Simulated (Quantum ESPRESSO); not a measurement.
# Neighbours in WO₃, shell by shell

WO₃, tetragonal, space group P4/nmm (No. 129), a = 5.276 Å and c = 3.870 Å. This is the relaxed structure, by LDA in Quantum ESPRESSO.

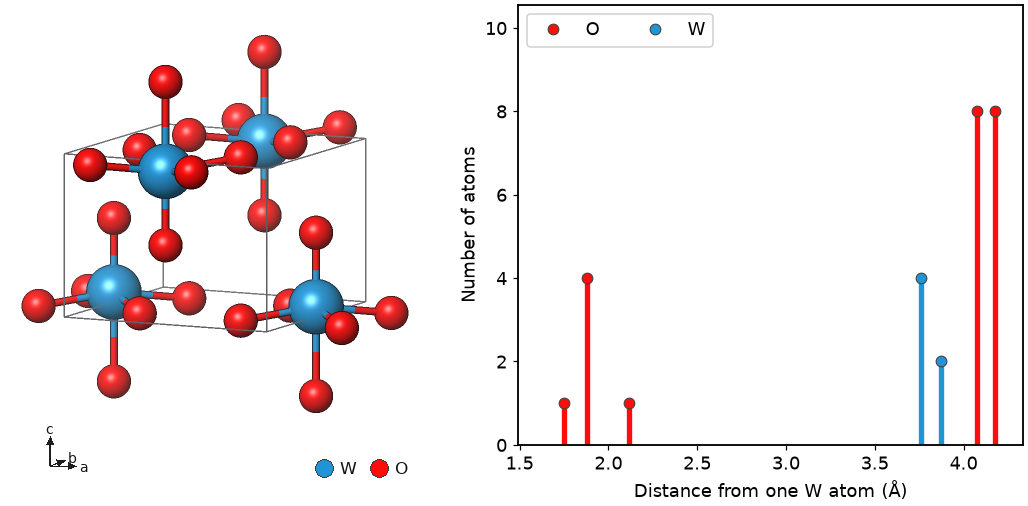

Counting outward from one W, the atoms come in shells: 1 O at 1.75 Å, 4 O at 1.88 Å, 1 O at 2.12 Å and 4 W at 3.76 Å. These are the distances at which a pair distribution function of the crystal peaks. The nearest other W atoms lie 3.76 Å away, 2.15 times as far as the first shell.

| distance (Å) | element | atoms |
| --- | --- | --- |
| 1.753 | O | 1 |
| 1.881 | O | 4 |
| 2.117 | O | 1 |
| 3.762 | W | 4 |
| 3.870 | W | 2 |
| 4.078 | O | 8 |
| 4.178 | O | 8 |

The run (Quantum ESPRESSO's pw.x, cell relaxation, LDA, WO3, 8 atoms, k-mesh 6×6×8, cutoff 1142.9 eV) took 11 min on 8 MPI ranks of Intel Xeon at 2.70GHz, shared host.

[This study's Quantum ESPRESSO runs used version 7.5.]
